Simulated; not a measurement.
# Ta: scans of the energy surface

The task, for Ta: disturb the structure and relax it again.

Program: an electronic-structure code. Level of theory: DFT PBEsol, scalar-relativistic, plane waves, PAW. These are calculated values, not measurements.

2 further runs of the same task are left out: 2 set aside as unsound or not needed.

**1. The system as given**

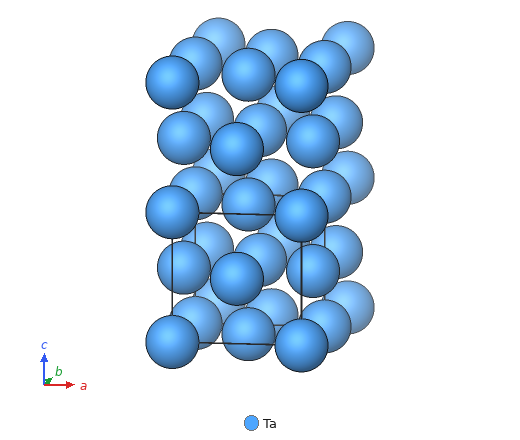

Start, viewed slightly off an axis; tantalum blue. 1×2×2 cells are drawn. Atoms on the faces are drawn again on the opposite ones. The cell drawn here is the conventional one.

As a file:

```cif
data_structure
_symmetry_space_group_name_H-M 'P 1'
_symmetry_Int_Tables_number 1
_cell_length_a 2.9526
_cell_length_b 2.9526
_cell_length_c 4.1756
_cell_angle_alpha 90.000
_cell_angle_beta 90.000
_cell_angle_gamma 90.000
_cell_volume 36.40
loop_
_atom_site_label
_atom_site_type_symbol
_atom_site_fract_x
_atom_site_fract_y
_atom_site_fract_z
_atom_site_occupancy
Ta1 Ta 0.50000 0.50000 0.50000 1
Ta2 Ta 0.00000 0.00000 0.00000 1
```

It is built from the cell relaxed beforehand with the same method (18.20 Å³/atom).

**2. Zero of the scan**

input.yaml

```yaml
crystal:
  lattice:
    - [0.0, -2.0877952334, -2.0877952334]
    - [0.0, 2.0877952334, -2.0877952334]
    - [4.1755904667, 0.0, 0.0]
  atoms:
    - { symbol: Ta, position: [0.5, 0.5, 0.5] }
    - { symbol: Ta, position: [0.0, 0.0, 0.0] }
basis:
  ecutwfc: 420
kpoints:
  mp_grid: { grid: [12, 12, 8] }
hamiltonian:
  xc: pbesol
scf:
  occupations: { method: gaussian, width: 0.15 }
output:
  forces: true
  stress: true
  eigenvalues: true
```

Command:

```console
> dft run input.yaml --threads 1 --pin off --max-ram 2560MiB --backend cpu --events-out ev --progress --plain --runs-dir out
```

The log of the run, shortened:

```text
Warning: RAYON_NUM_THREADS=1 ignored (pool sized by the plan → 1); use --threads N
[...]
Pseudopotentials: kind: paw
Pseudopotential: Ta, paw, valence charge 13, recommended cutoff 420 eV (normal), Ta.paw
Functional definition: PBEsol
[...]
Crystal: 2 atoms, lattice volume = 36.402 Å³
Basis set: ecut = 420 eV, 681 PW (Γ), exchange–correlation on 40×40×60 points (8 copies of the dense FFT grid, shifted against one another)
Bands: 17, of which v1, the nominal top of the filled ones, is band 13 counted from 1 (12 counted from 0)
Symmetry: 32 space group operations
Space group: Fm-3m (ITA 225), of the structure as read, at distance tolerance 3.3e-5 Å
k-points: 140 of 1152
[...]
SCF iter   1: F=—  HF=-19612.478620 eV  |F-HF|=—  |Δ(HF+E_count)|=         —  Δρ=2.68e-3  dr2=1.06e-3  ethr=1.77e-3  ⟨swp⟩=5.0  Hψ=10521  notcnv=0
[...]
SCF iter   6: F=-19612.478638 eV  HF=-19612.478638 eV  |F-HF|=9.16e-9  |Δ(HF+E_count)|=   1.65e-8  Δρ=9.79e-6  dr2=1.28e-8  ethr=1.90e-10  ⟨swp⟩=2.7  Hψ=7591  notcnv=0
[...]
SCF converged after 6 iterations
Free energy (F): -19612.478638 eV
[...]
E sigma→0 (E₀):  -19612.464633 eV
Entropy (-TS):   -0.028010 eV (-14.005 meV/atom)
Fermi energy:    18.614238 eV
[...]
--- Forces (eV/Å), atoms counted from 1 ---
  atom   1  Ta     0.00000000     0.00000000    -0.00000000
  atom   2  Ta     0.00000000     0.00000000    -0.00000000
[...]
--- Stress (GPa, compression-positive) ---
       -0.144423      -0.000000       0.000000
       -0.000000       0.443141      -0.000000
        0.000000      -0.000000       0.443141
  P = ⅓ Tr σ = 0.2473 GPa (2.473 kbar)
--- Band table (eV; the first three rows and the last of 140) ---
  k-point 0: bands = ["-48.8335", "-48.6975", "-15.8605", "-15.2031", "-15.2031", "-14.7970", "-14.7954", "-14.7954", "10.3768", "14.0492", "15.1296", "19.0522", "19.0522", "19.0537", "21.7204", "22.1732", "22.1741"]
[...]
```

Run time: 3.4 s. Hardware: 1 thread of Arm Neoverse V2, shared host; peak memory 0.32 GiB.

The cell is repeated 2 times, 2 atoms in all. Reference values: F = -19612.4786 eV; pressure 0.25 GPa; largest force 0.000 eV/Å; gap on the mesh none (metal).

**3. The disturbance**

A zone-boundary wave of random shape, sigma 0.05 Å. Displacements in the unstrained cell, with the mean shift removed:

```csv
atom,ux (Å),uy (Å),uz (Å)
Ta1,0.006,0.004,-0.052
Ta2,-0.006,-0.004,0.052
```

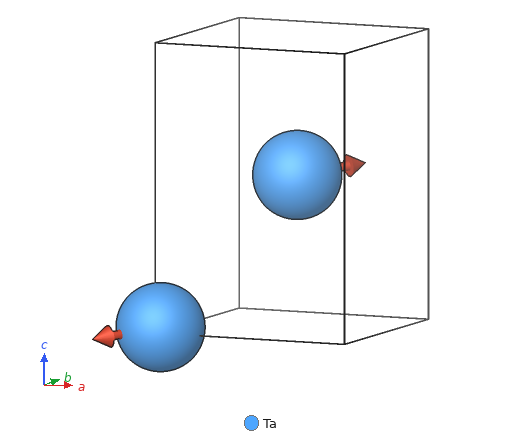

The displacements as arrows, enlarged. Each atom of the cell is drawn once.

**4. The disturbed cell, one point**

input.yaml: that of step 2 with these lines changed.

```diff
@@ -6,4 +6,4 @@
   atoms:
-    - { symbol: Ta, position: [0.5, 0.5, 0.5] }
-    - { symbol: Ta, position: [0.0, 0.0, 0.0] }
+    - { symbol: Ta, position: [0.5114827673, 0.513611629, 0.5013186245] }
+    - { symbol: Ta, position: [-0.0114827673, -0.013611629, -0.0013186245] }
 basis:
```

Command:

```console
> dft run input.yaml --threads 1 --pin off --max-ram 2560MiB --backend cpu --events-out ev --progress --plain --runs-dir out
```

The log of the run, shortened:

```text
Warning: RAYON_NUM_THREADS=1 ignored (pool sized by the plan → 1); use --threads N
[...]
[... 3 set-up lines as earlier in the session ...]
[...]
Crystal: 2 atoms, lattice volume = 36.402 Å³
Basis set: ecut = 420 eV, 681 PW (Γ), exchange–correlation on 40×40×60 points (8 copies of the dense FFT grid, shifted against one another)
Bands: 17, of which v1, the nominal top of the filled ones, is band 13 counted from 1 (12 counted from 0)
Symmetry: 2 space group operations
Space group: P-1 (ITA 2), of the structure as read, at distance tolerance 3.3e-5 Å
k-points: 580 of 1152
[...]
SCF iter   1: F=—  HF=-19612.454534 eV  |F-HF|=—  |Δ(HF+E_count)|=         —  Δρ=2.74e-3  dr2=1.25e-3  ethr=1.77e-3  ⟨swp⟩=5.0  Hψ=43615  notcnv=0
[...]
SCF iter   7: F=-19612.454370 eV  HF=-19612.454370 eV  |F-HF|=8.83e-9  |Δ(HF+E_count)|=   6.52e-8  Δρ=6.88e-6  dr2=1.13e-8  ethr=3.85e-10  ⟨swp⟩=4.5  Hψ=33861  notcnv=0
[...]
SCF converged after 7 iterations
Free energy (F): -19612.454370 eV
[...]
E sigma→0 (E₀):  -19612.440332 eV
Entropy (-TS):   -0.028076 eV (-14.038 meV/atom)
Fermi energy:    18.617200 eV
[...]
--- Forces (eV/Å), atoms counted from 1 ---
  atom   1  Ta    -0.07622590    -0.03626871     0.45432021
  atom   2  Ta     0.07622590     0.03626871    -0.45432021
[...]
--- Stress (GPa, compression-positive) ---
        0.543693       0.001235      -0.029944
        0.001235       0.373894       0.049287
       -0.029944       0.049287       0.691260
  P = ⅓ Tr σ = 0.5363 GPa (5.363 kbar)
--- Band table (eV; the first three rows and the last of 580) ---
  k-point 0: bands = ["-48.8297", "-48.6908", "-15.8659", "-15.2033", "-15.1963", "-14.7961", "-14.7890", "-14.7844", "10.3796", "14.0525", "15.1428", "19.0141", "19.0419", "19.0845", "21.7188", "22.1337", "22.2122"]
[...]
```

It took 14 s on 1 thread of Arm Neoverse V2, shared host; peak memory 0.52 GiB.

**5. Relaxation of the disturbed structure**

input.yaml: that of step 4 with these lines changed.

```diff
@@ -20 +20,5 @@
   eigenvalues: true
+relax:
+  adjacent_minimum: "off"
+  f_tol: 0.01
+  max_steps: 80
```

Command:

```console
> dft run input.yaml --threads 1 --pin off --max-ram 2560MiB --backend cpu --events-out ev --progress --plain --runs-dir out
```

The log of the run, shortened:

```text
Warning: output.stress: scf.convergence.dr2_threshold = 1e-7 eV (the SCF's general default) is looser than the 2e-10 eV advised for a printed stress (1e-10 eV for each atom of the cell: 2). What an SCF threshold leaves in a stress goes as its square root, and in the free energy as the [...]
Warning: RAYON_NUM_THREADS=1 ignored (pool sized by the plan → 1); use --threads N
[...]
[... 3 set-up lines as earlier in the session ...]
[...]
Crystal: 2 atoms, lattice volume = 36.402 Å³
Basis set: ecut = 420 eV, 681 PW (Γ), exchange–correlation on 40×40×60 points (8 copies of the dense FFT grid, shifted against one another)
Bands: 17, of which v1, the nominal top of the filled ones, is band 13 counted from 1 (12 counted from 0)
[... 2 set-up lines as earlier in the session ...]
k-points: 580 of 1152
[...]
SCF converged after 6 iterations
Free energy (F): -19612.478624 eV
[...]
E sigma→0 (E₀):  -19612.464619 eV
Entropy (-TS):   -0.028009 eV (-14.005 meV/atom)
Fermi energy:    18.614252 eV
[...]
--- Forces (eV/Å), atoms counted from 1 ---
  atom   1  Ta    -0.00522883    -0.00537613    -0.00872570
  atom   2  Ta     0.00522883     0.00537613     0.00872570
[...]
--- Stress (GPa, compression-positive) ---
       -0.143772       0.000021       0.000038
        0.000021       0.443392      -0.000176
        0.000038      -0.000176       0.443415
  P = ⅓ Tr σ = 0.2477 GPa (2.477 kbar)
--- Band table (eV; the first three rows and the last of 580) ---
  k-point 0: bands = ["-48.8334", "-48.6974", "-15.8604", "-15.2030", "-15.2030", "-14.7969", "-14.7953", "-14.7953", "10.3768", "14.0492", "15.1296", "19.0522", "19.0522", "19.0537", "21.7204", "22.1732", "22.1742"]
[...]
--- Relaxed structure (3 steps of the walk, 2 accepted, 0 SCFs on fresh bases) ---
  F+E_penalty+E_count = -19612.47862384 eV   max|allowed force component| = 8.726e-3 eV/Å
  atoms:
    - { symbol: Ta, position: [0.49960489610964876, 0.49990505893238224, 0.5000893722929199] }
    - { symbol: Ta, position: [0.00039510389035126055, 9.494106761784521e-5, -8.937229292004314e-5] }
```

Wall time 48 s (1 thread of Arm Neoverse V2, shared host); peak memory 0.52 GiB.

The steps of the relaxation:

| step | E - E(step 1) (eV/cell) | largest force component (eV/Å) |
| --- | --- | --- |
| 1 | 0.0000 | 0.4544 |
| 2 | 0.0338 | 0.7081 |
| 3 | -0.0243 | 0.0087 |

Step 1 is the start. Step 2 was tried and not accepted.

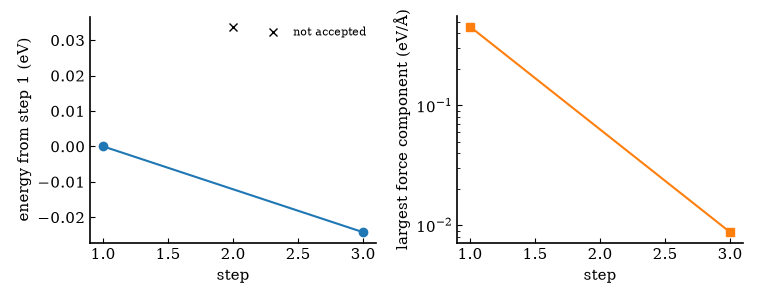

Energy and largest force along the relaxation.

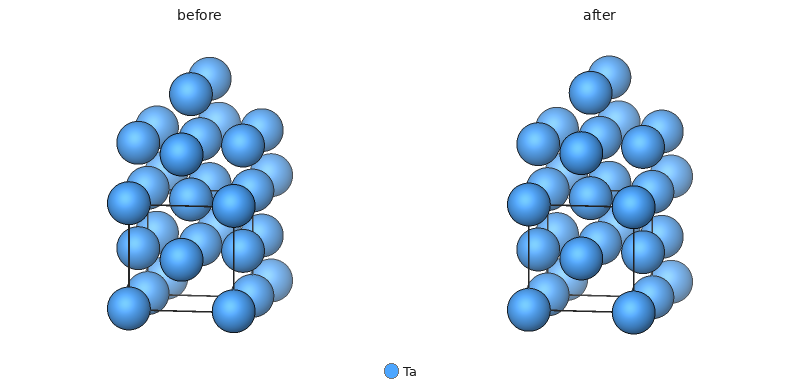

Before and after, at one scale. The change is too small to see at this scale.

[end of part 1 of 2]
